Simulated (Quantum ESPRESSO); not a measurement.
# KBr: band edges, effective masses and transport, part 4 of 5

Aim: where do the bands of KBr have their extrema, how heavy are electrons and holes, and what Seebeck coefficient follows?

Quantum ESPRESSO 7.5; DFT LDA, scalar-relativistic, plane waves, PseudoDojo norm-conserving pseudopotentials.

So far, gap on the ground-state mesh (eV): step 2 (a first look on a coarse mesh) 3.47; step 3 (relaxing the structure) 4.03. The relaxed cell has a = 3.827 Å (conventional setting).

**6. Bands along a path**

Eigenvalues along a path through the zone show the dispersion between the points of the mesh.

A path through the symmetry points, for the eye.

Input file bands.in:

```
&CONTROL
  verbosity = 'high'
  calculation = 'bands'
  prefix      = 'x'
  outdir      = './tmp'
  pseudo_dir  = './pseudo'
/
&SYSTEM
  nbnd = 16
  ibrav       = 0
  nat         = 2
  ntyp        = 2
  ecutwfc     = 72.0
  occupations = 'fixed'
/
&ELECTRONS
  diago_full_acc = .true.
  diago_thr_init = 1.0d-9
  conv_thr         = 1.0d-12
  mixing_beta      = 0.7
  electron_maxstep = 100
/
ATOMIC_SPECIES
 K      39.0983  K.upf
 Br     79.9040  Br.upf
CELL_PARAMETERS angstrom
     3.827325953    0.000000000    0.000000000
     0.000000000    3.827325953    0.000000000
     0.000000000    0.000000000    3.827325953
ATOMIC_POSITIONS crystal
 K      0.000000000   0.000000000   0.000000000
 Br     0.500000000   0.500000000   0.500000000
K_POINTS crystal
 50
   0.000000000  0.000000000  0.000000000 1
   0.000000000  0.062500000  0.000000000 1
   0.000000000  0.125000000  0.000000000 1
   0.000000000  0.187500000  0.000000000 1
   0.000000000  0.250000000  0.000000000 1
   0.000000000  0.312500000  0.000000000 1
   0.000000000  0.375000000  0.000000000 1
   0.000000000  0.437500000  0.000000000 1
      [... 42 more points cut here ...]
```

Command:

```bash
OMP_NUM_THREADS=1 mpirun -n 4 pw.x -nk 4 -in bands.in > bands.out
```

What it wrote:

```text
[banner, memory and clock lines left out]
Program PWSCF v.7.5

     Atomic positions and unit cell read from directory:
     ./tmp/x.save/

     Message from routine setup:
     using ibrav=0 with symmetry is DISCOURAGED, use correct ibrav instead

     G-vector sticks info

     bravais-lattice index     =            0
     lattice parameter (alat)  =       7.2326  a.u.
     unit-cell volume          =     378.3406 (a.u.)^3
     number of atoms/cell      =            2
     number of atomic types    =            2
     number of electrons       =        16.00
     number of Kohn-Sham states=           16
     kinetic-energy cutoff     =      72.0000  Ry
     charge density cutoff     =     288.0000  Ry
     Exchange-correlation= SLA  PW   NOGX NOGC
                           (   1   4   0   0   0   0   0)

     celldm(1)=   7.232598  celldm(2)=   0.000000  celldm(3)=   0.000000
     celldm(4)=   0.000000  celldm(5)=   0.000000  celldm(6)=   0.000000

     crystal axes: (cart. coord. in units of alat)
               a(1) = (   1.000000   0.000000   0.000000 )
               a(2) = (   0.000000   1.000000   0.000000 )
               a(3) = (   0.000000   0.000000   1.000000 )

     reciprocal axes: (cart. coord. in units 2 pi/alat)
               b(1) = (  1.000000  0.000000  0.000000 )
               b(2) = (  0.000000  1.000000  0.000000 )
               b(3) = (  0.000000  0.000000  1.000000 )

     PseudoPot. # 1 for K  read from file:
     ./pseudo/K.upf
     Pseudo is Norm-conserving + core correction, Zval =  9.0
     Using radial grid of 2170 points,  6 beta functions with:
                l(1) =   0
                l(2) =   0
                l(3) =   1
                l(4) =   1
                l(5) =   2
                l(6) =   2

     PseudoPot. # 2 for Br read from file:
     ./pseudo/Br.upf
     Pseudo is Norm-conserving + core correction, Zval =  7.0
     Using radial grid of 1084 points,  6 beta functions with:
                l(1) =   0
                l(2) =   0
                l(3) =   1
                l(4) =   1
                l(5) =   2
                l(6) =   2

     atomic species   valence    mass     pseudopotential
     K                 9.00    39.09830     K ( 1.00)
     Br                7.00    79.90400     Br( 1.00)

     48 Sym. Ops., with inversion, found

   Cartesian axes

     site n.     atom                  positions (alat units)
         1        K      tau(   1) = (   0.0000000   0.0000000   0.0000000  )
         2        Br     tau(   2) = (   0.5000000   0.5000000   0.5000000  )

   Crystallographic axes

     site n.     atom                  positions (cryst. coord.)
         1        K      tau(   1) = (  0.0000000  0.0000000  0.0000000  )
         2        Br     tau(   2) = (  0.5000000  0.5000000  0.5000000  )

     number of k points=    50
                       cart. coord. in units 2pi/alat
        k(    1) = (   0.0000000   0.0000000   0.0000000), wk =   0.0400000
        k(    2) = (   0.0000000   0.0625000   0.0000000), wk =   0.0400000
        k(    3) = (   0.0000000   0.1250000   0.0000000), wk =   0.0400000
        k(    4) = (   0.0000000   0.1875000   0.0000000), wk =   0.0400000
        k(    5) = (   0.0000000   0.2500000   0.0000000), wk =   0.0400000
        k(    6) = (   0.0000000   0.3125000   0.0000000), wk =   0.0400000
        [...]

                       cryst. coord.
        k(    1) = (   0.0000000   0.0000000   0.0000000), wk =   0.0400000
        k(    2) = (   0.0000000   0.0625000   0.0000000), wk =   0.0400000
        k(    3) = (   0.0000000   0.1250000   0.0000000), wk =   0.0400000
        k(    4) = (   0.0000000   0.1875000   0.0000000), wk =   0.0400000
        k(    5) = (   0.0000000   0.2500000   0.0000000), wk =   0.0400000
        k(    6) = (   0.0000000   0.3125000   0.0000000), wk =   0.0400000
        [...]

     Dense  grid:    31343 G-vectors     FFT dimensions: (  40,  40,  40)

     Dynamical RAM for                 wfc:       0.95 MB

     Dynamical RAM for     wfc (w. buffer):       0.95 MB

     Dynamical RAM for           str. fact:       0.96 MB

     Dynamical RAM for           local pot:       0.00 MB

     Dynamical RAM for          nlocal pot:       2.14 MB

     Dynamical RAM for                qrad:       2.73 MB

     Dynamical RAM for          rho,v,vnew:       2.90 MB

     Dynamical RAM for           G-vectors:       2.03 MB

     Dynamical RAM for          h,s,v(r/c):       0.05 MB

     Dynamical RAM for          <psi|beta>:       0.01 MB

     Dynamical RAM for                 psi:       1.91 MB

     Dynamical RAM for                hpsi:       1.91 MB

     Dynamical RAM for      wfcinit/wfcrot:       1.91 MB

     The potential is recalculated from file :
     ./tmp/x.save/charge-density

     Starting wfcs are    9 randomized atomic wfcs +    7 random wfcs

     Band Structure Calculation
     Davidson diagonalization with overlap

     Computing kpt #:     1  of    13 on this pool

     Computing kpt #:     2  of    13 on this pool

     Computing kpt #:     3  of    13 on this pool

     Computing kpt #:     4  of    13 on this pool

     Computing kpt #:     5  of    13 on this pool

     Computing kpt #:     6  of    13 on this pool

     Computing kpt #:     7  of    13 on this pool

     Computing kpt #:     8  of    13 on this pool

     Computing kpt #:     9  of    13 on this pool

     Computing kpt #:    10  of    13 on this pool

     Computing kpt #:    11  of    13 on this pool

     Computing kpt #:    12  of    13 on this pool

     Computing kpt #:    13  of    13 on this pool

     ethr =  1.00E-09,  avg # of iterations = 43.1

     End of band structure calculation

          k = 0.0000 0.0000 0.0000 (  3887 PWs)   bands (ev):

   -24.6319  -9.7130  -8.2323  -8.2323  -8.2323   3.1967   3.1967   3.1967
     7.5528   8.8431   8.8431  13.3146  13.3146  13.3146  16.2442  16.2442

          k = 0.0000 0.0625 0.0000 (  3891 PWs)   bands (ev):

   -24.6310  -9.7190  -8.2308  -8.2308  -8.2258   3.0659   3.1961   3.1961
     7.6792   8.8772   8.9576  13.2992  13.2992  13.3337  16.0434  16.3013

          k = 0.0000 0.1250 0.0000 (  3879 PWs)   bands (ev):

   -24.6285  -9.7366  -8.2265  -8.2265  -8.2070   2.7318   3.1941   3.1941
     7.9973   8.9789   9.2948  13.2617  13.2617  13.3896  15.5348  16.4623

          k = 0.0000 0.1875 0.0000 (  3899 PWs)   bands (ev):

   -24.6247  -9.7634  -8.2201  -8.2201  -8.1771   2.3049   3.1909   3.1909
     8.4097   9.1462   9.8129  13.2232  13.2232  13.4772  14.8768  16.6574

     [... levels at further points cut ...]
          k = 0.5000 0.5000 0.0000 (  3900 PWs)   bands (ev):

   -24.5877  -9.3388  -8.4968  -8.4968  -8.1645   1.7622   1.7622   3.5193
     8.4118   9.8800  11.4179  11.4179  14.6144  14.6144  14.9469  14.9482

     XML data file, pseudopotentials, collected wavefunctions
```

Run time: 9.7 s. Hardware: 4 MPI ranks of Arm Neoverse V1, shared host; peak memory 0.08 GiB.

Electronic bands along the path, in eV, zero at the Fermi or highest occupied level of the dense run; v1 is the highest filled band, c1 the lowest empty one:

| point | v3 | v2 | v1 | c1 | c2 | c3 | c4 |
| --- | --- | --- | --- | --- | --- | --- | --- |
| Γ | -0.32 | -0.32 | -0.32 | 4.03 | 5.32 | 5.32 | 9.79 |
| X | -2.57 | -0.34 | -0.34 | 6.81 | 6.86 | 8.26 | 8.71 |
| M | -1.76 | -1.76 | 0.00 | 4.89 | 6.36 | 7.90 | 7.90 |
| Γ | -0.32 | -0.32 | -0.32 | 4.03 | 5.32 | 5.32 | 9.79 |
| R | -1.95 | -1.95 | -1.95 | 7.48 | 7.48 | 7.48 | 9.87 |
| X | -2.57 | -0.34 | -0.34 | 6.81 | 6.86 | 8.26 | 8.71 |
| jump to R | -1.95 | -1.95 | -1.95 | 7.48 | 7.48 | 7.48 | 9.87 |
| M | -1.76 | -1.76 | 0.00 | 4.89 | 6.36 | 7.90 | 7.90 |

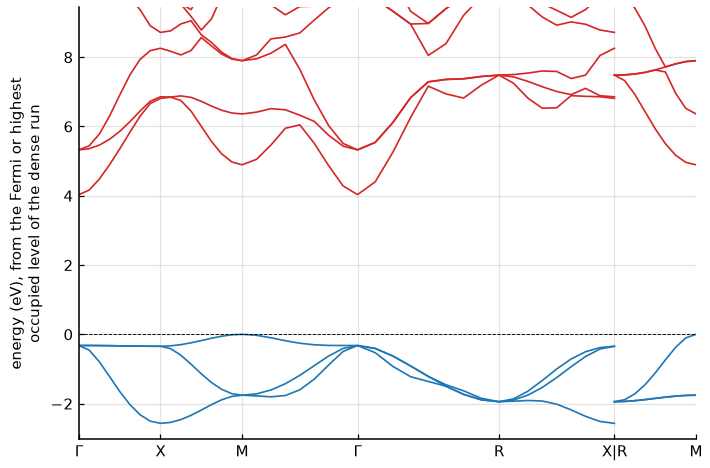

Electronic bands along the path; lines of filled and empty bands in two colours.

The path shows an indirect gap of 4.03 eV (valence top at M, conduction bottom at Γ). The least direct gap is 4.36 eV.

**7. Effective masses**

The curvature is taken from levels at small steps around each extremum, in 13 directions and at two step lengths.

Edit bands.in of step 6 so:

```diff
@@ -33,11 +33,11 @@
 K_POINTS crystal
- 50
+ 212
    0.000000000  0.000000000  0.000000000 1
-   0.000000000  0.062500000  0.000000000 1
-   0.000000000  0.125000000  0.000000000 1
-   0.000000000  0.187500000  0.000000000 1
-   0.000000000  0.250000000  0.000000000 1
-   0.000000000  0.312500000  0.000000000 1
-   0.000000000  0.375000000  0.000000000 1
-   0.000000000  0.437500000  0.000000000 1
-      [... 42 more points cut here ...]
+   0.004873103  0.000000000  0.000000000 1
+   0.000000000  0.004873103  0.000000000 1
+   0.000000000  0.000000000  0.004873103 1
+   0.003445804  0.003445804  0.000000000 1
+   0.003445804 -0.003445804  0.000000000 1
+   0.003445804  0.000000000  0.003445804 1
+   0.003445804  0.000000000 -0.003445804 1
+      [... 204 more points cut here ...]
```

What it wrote:

```text
[banner, memory and clock lines left out]
Program PWSCF v.7.5

     Atomic positions and unit cell read from directory:
     ./tmp/x.save/

     Message from routine setup:
     using ibrav=0 with symmetry is DISCOURAGED, use correct ibrav instead

     G-vector sticks info

     bravais-lattice index     =            0
     lattice parameter (alat)  =       7.2326  a.u.
     unit-cell volume          =     378.3406 (a.u.)^3
     number of atoms/cell      =            2
     number of atomic types    =            2
     number of electrons       =        16.00
     number of Kohn-Sham states=           16
     kinetic-energy cutoff     =      72.0000  Ry
     charge density cutoff     =     288.0000  Ry
     Exchange-correlation= SLA  PW   NOGX NOGC
                           (   1   4   0   0   0   0   0)

     celldm(1)=   7.232598  celldm(2)=   0.000000  celldm(3)=   0.000000
     celldm(4)=   0.000000  celldm(5)=   0.000000  celldm(6)=   0.000000

     crystal axes: (cart. coord. in units of alat)
               a(1) = (   1.000000   0.000000   0.000000 )
               a(2) = (   0.000000   1.000000   0.000000 )
               a(3) = (   0.000000   0.000000   1.000000 )

     reciprocal axes: (cart. coord. in units 2 pi/alat)
               b(1) = (  1.000000  0.000000  0.000000 )
               b(2) = (  0.000000  1.000000  0.000000 )
               b(3) = (  0.000000  0.000000  1.000000 )

     PseudoPot. # 1 for K  read from file:
     ./pseudo/K.upf
     Pseudo is Norm-conserving + core correction, Zval =  9.0
     Using radial grid of 2170 points,  6 beta functions with:
                l(1) =   0
                l(2) =   0
                l(3) =   1
                l(4) =   1
                l(5) =   2
                l(6) =   2

     PseudoPot. # 2 for Br read from file:
     ./pseudo/Br.upf
     Pseudo is Norm-conserving + core correction, Zval =  7.0
     Using radial grid of 1084 points,  6 beta functions with:
                l(1) =   0
                l(2) =   0
                l(3) =   1
                l(4) =   1
                l(5) =   2
                l(6) =   2

     atomic species   valence    mass     pseudopotential
     K                 9.00    39.09830     K ( 1.00)
     Br                7.00    79.90400     Br( 1.00)

     48 Sym. Ops., with inversion, found

   Cartesian axes

     site n.     atom                  positions (alat units)
         1        K      tau(   1) = (   0.0000000   0.0000000   0.0000000  )
         2        Br     tau(   2) = (   0.5000000   0.5000000   0.5000000  )

   Crystallographic axes

     site n.     atom                  positions (cryst. coord.)
         1        K      tau(   1) = (  0.0000000  0.0000000  0.0000000  )
         2        Br     tau(   2) = (  0.5000000  0.5000000  0.5000000  )

     number of k points=   212
                       cart. coord. in units 2pi/alat
        k(    1) = (   0.0000000   0.0000000   0.0000000), wk =   0.0094340
        k(    2) = (   0.0048731   0.0000000   0.0000000), wk =   0.0094340
        k(    3) = (   0.0000000   0.0048731   0.0000000), wk =   0.0094340
        k(    4) = (   0.0000000   0.0000000   0.0048731), wk =   0.0094340
        k(    5) = (   0.0034458   0.0034458   0.0000000), wk =   0.0094340
        k(    6) = (   0.0034458  -0.0034458   0.0000000), wk =   0.0094340
        [...]

                       cryst. coord.
        k(    1) = (   0.0000000   0.0000000   0.0000000), wk =   0.0094340
        k(    2) = (   0.0048731   0.0000000   0.0000000), wk =   0.0094340
        k(    3) = (   0.0000000   0.0048731   0.0000000), wk =   0.0094340
        k(    4) = (   0.0000000   0.0000000   0.0048731), wk =   0.0094340
        k(    5) = (   0.0034458   0.0034458   0.0000000), wk =   0.0094340
        k(    6) = (   0.0034458  -0.0034458   0.0000000), wk =   0.0094340
        [...]

     Dense  grid:    31343 G-vectors     FFT dimensions: (  40,  40,  40)

     Dynamical RAM for                 wfc:       0.95 MB

     Dynamical RAM for     wfc (w. buffer):       0.95 MB

     Dynamical RAM for           str. fact:       0.96 MB

     Dynamical RAM for           local pot:       0.00 MB

     Dynamical RAM for          nlocal pot:       2.14 MB

     Dynamical RAM for                qrad:       2.73 MB

     Dynamical RAM for          rho,v,vnew:       2.90 MB

     Dynamical RAM for           G-vectors:       2.03 MB

     Dynamical RAM for          h,s,v(r/c):       0.05 MB

     Dynamical RAM for          <psi|beta>:       0.01 MB

     Dynamical RAM for                 psi:       1.91 MB

     Dynamical RAM for                hpsi:       1.91 MB

     Dynamical RAM for      wfcinit/wfcrot:       1.91 MB

     The potential is recalculated from file :
     ./tmp/x.save/charge-density

     Starting wfcs are    9 randomized atomic wfcs +    7 random wfcs

     Band Structure Calculation
     Davidson diagonalization with overlap

     Computing kpt #:     1  of    53 on this pool

     Computing kpt #:     2  of    53 on this pool

     Computing kpt #:     3  of    53 on this pool

     Computing kpt #:     4  of    53 on this pool

     Computing kpt #:     5  of    53 on this pool

     Computing kpt #:     6  of    53 on this pool

     Computing kpt #:     7  of    53 on this pool

     Computing kpt #:     8  of    53 on this pool

     Computing kpt #:     9  of    53 on this pool

     Computing kpt #:    10  of    53 on this pool

     Computing kpt #:    11  of    53 on this pool

     Computing kpt #:    12  of    53 on this pool

     Computing kpt #:    13  of    53 on this pool

     Computing kpt #:    14  of    53 on this pool

     Computing kpt #:    15  of    53 on this pool

     Computing kpt #:    16  of    53 on this pool

[...]
Computing kpt #:    46  of    53 on this pool

     Computing kpt #:    47  of    53 on this pool

     Computing kpt #:    48  of    53 on this pool

     Computing kpt #:    49  of    53 on this pool

     Computing kpt #:    50  of    53 on this pool

     Computing kpt #:    51  of    53 on this pool

     Computing kpt #:    52  of    53 on this pool

     Computing kpt #:    53  of    53 on this pool

     ethr =  1.00E-09,  avg # of iterations = 36.6

     End of band structure calculation

          k = 0.0000 0.0000 0.0000 (  3887 PWs)   bands (ev):

   -24.6319  -9.7130  -8.2323  -8.2323  -8.2323   3.1967   3.1967   3.1967
     7.5528   8.8431   8.8431  13.3146  13.3146  13.3146  16.2442  16.2442

          k = 0.0049 0.0000 0.0000 (  3887 PWs)   bands (ev):

   -24.6318  -9.7130  -8.2322  -8.2322  -8.2322   3.1959   3.1967   3.1967
     7.5536   8.8433   8.8438  13.3145  13.3145  13.3147  16.2429  16.2446

          k = 0.0000 0.0049 0.0000 (  3887 PWs)   bands (ev):

   -24.6318  -9.7130  -8.2322  -8.2322  -8.2322   3.1959   3.1967   3.1967
     7.5536   8.8433   8.8438  13.3145  13.3145  13.3147  16.2429  16.2446

          k = 0.0000 0.0000 0.0049 (  3887 PWs)   bands (ev):

   -24.6318  -9.7130  -8.2322  -8.2322  -8.2322   3.1959   3.1967   3.1967
     7.5536   8.8433   8.8438  13.3145  13.3145  13.3147  16.2429  16.2446

     [... levels at further points cut ...]
          k = 0.0106-0.0106-0.0106 (  3887 PWs)   bands (ev):

   -24.6318  -9.7135  -8.2325  -8.2325  -8.2309   3.1900   3.1942   3.1942
     7.5641   8.8494   8.8494  13.3111  13.3111  13.3203  16.2377  16.2377

     XML data file, pseudopotentials, collected wavefunctions
```

Wall time 34 s (4 MPI ranks); peak memory 0.08 GiB; 2.2 min of CPU time.

Numbers from this step:

| Item | Value |
| --- | --- |
| gap | 4.034 eV |
| least direct gap at the extrema | 4.356 eV |

Principal masses from central differences at 0.008 and 0.03 1/Å; none where several bands meet, where no mass tensor could be fitted or where the gap at the point is too small for a parabola; 0.04 and 0.08 1/Å away from Γ, extrapolated to zero step, since the plane-wave count jumps with k. Band extrema:

| band | point | k1 | k2 | k3 | valleys in the zone | degeneracy | E - E_VBM (eV) | direct gap there (eV) | m1 (m_e) | m2 (m_e) | m3 (m_e) | DOS mass of one valley (m_e) | conductivity mass (m_e) | non-parabolicity (1/eV) |
| --- | --- | --- | --- | --- | --- | --- | --- | --- | --- | --- | --- | --- | --- | --- |
| conduction | Γ | 0 | 0 | 0 | 1 | 1 | 4.034 | 4.356 | 0.301 | 0.301 | 0.301 | 0.301 | 0.301 | - |
| conduction | M | 0 | -0.5 | -0.5 | 3 | 1 | 4.893 | 4.893 | 0.486 | 0.486 | 0.566 | 0.512 | 0.51 | - |
| valence | M | 0 | -0.5 | -0.5 | 3 | 1 | 0 | 4.893 | 0.377 | 2.73 | 2.73 | 1.41 | 0.885 | - |
| valence | Γ | 0 | 0 | 0 | 1 | 3 | -0.3226 | 4.356 | - | - | - | - | - | - |

Cartesian directions of the cell. Directional masses, by row:

| band | point | branch from the edge | offset from the edge (eV) | m along 100 (m_e) | m along 010 (m_e) | m along 001 (m_e) | m along 110 (m_e) | m along 101 (m_e) | m along 011 (m_e) | m along 111 (m_e) |
| --- | --- | --- | --- | --- | --- | --- | --- | --- | --- | --- |
| conduction | Γ | 1 | 0 | 0.301 | 0.301 | 0.301 | 0.301 | 0.301 | 0.301 | 0.301 |
| conduction | M | 1 | 0 | 0.566 | 0.486 | 0.486 | 0.523 | 0.523 | 0.486 | 0.51 |
| valence | M | 1 | 0 | 0.377 | 2.73 | 2.73 | 0.662 | 0.662 | 2.73 | 0.885 |
| valence | Γ | 1 | 0 | 60 | 60 | 60 | - | - | - | 1.36 |
| valence | Γ | 2 | 0 | 60 | 60 | 60 | 0.913 | 0.913 | 0.913 | 1.36 |
| valence | Γ | 3 | 0 | 0.293 | 0.293 | 0.293 | 0.429 | 0.429 | 0.429 | 0.507 |

The band alignment (eV, zero at the valence-band maximum):

|  | energy (eV) |
| --- | --- |
| conduction Γ | 4.03 |
| conduction M | 4.89 |
| valence M | 0.00 |
| valence Γ | -0.32 |
| valence Γ | -0.32 |
| valence Γ | -0.32 |

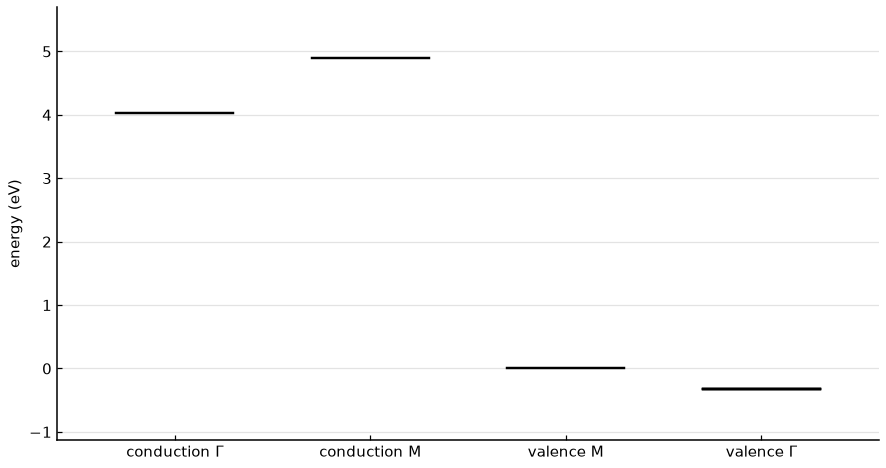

Band alignment.

The refined gap is 4.034 eV, within a few meV of the value on the ground-state mesh.

(Part 4 of 5 ends here.)

[Launcher and loader lines and one remark on files are left out of these logs.]

[Logs are printed without paths, hosts, clocks, repeated set-up lines and the standing remarks that a program may print on its own settings, such as how far it seeks lower states.]

[Hosts, paths, dates, database ids (printed as entryN), source tags and the programs' standing remarks are cut or masked in the printed files.]
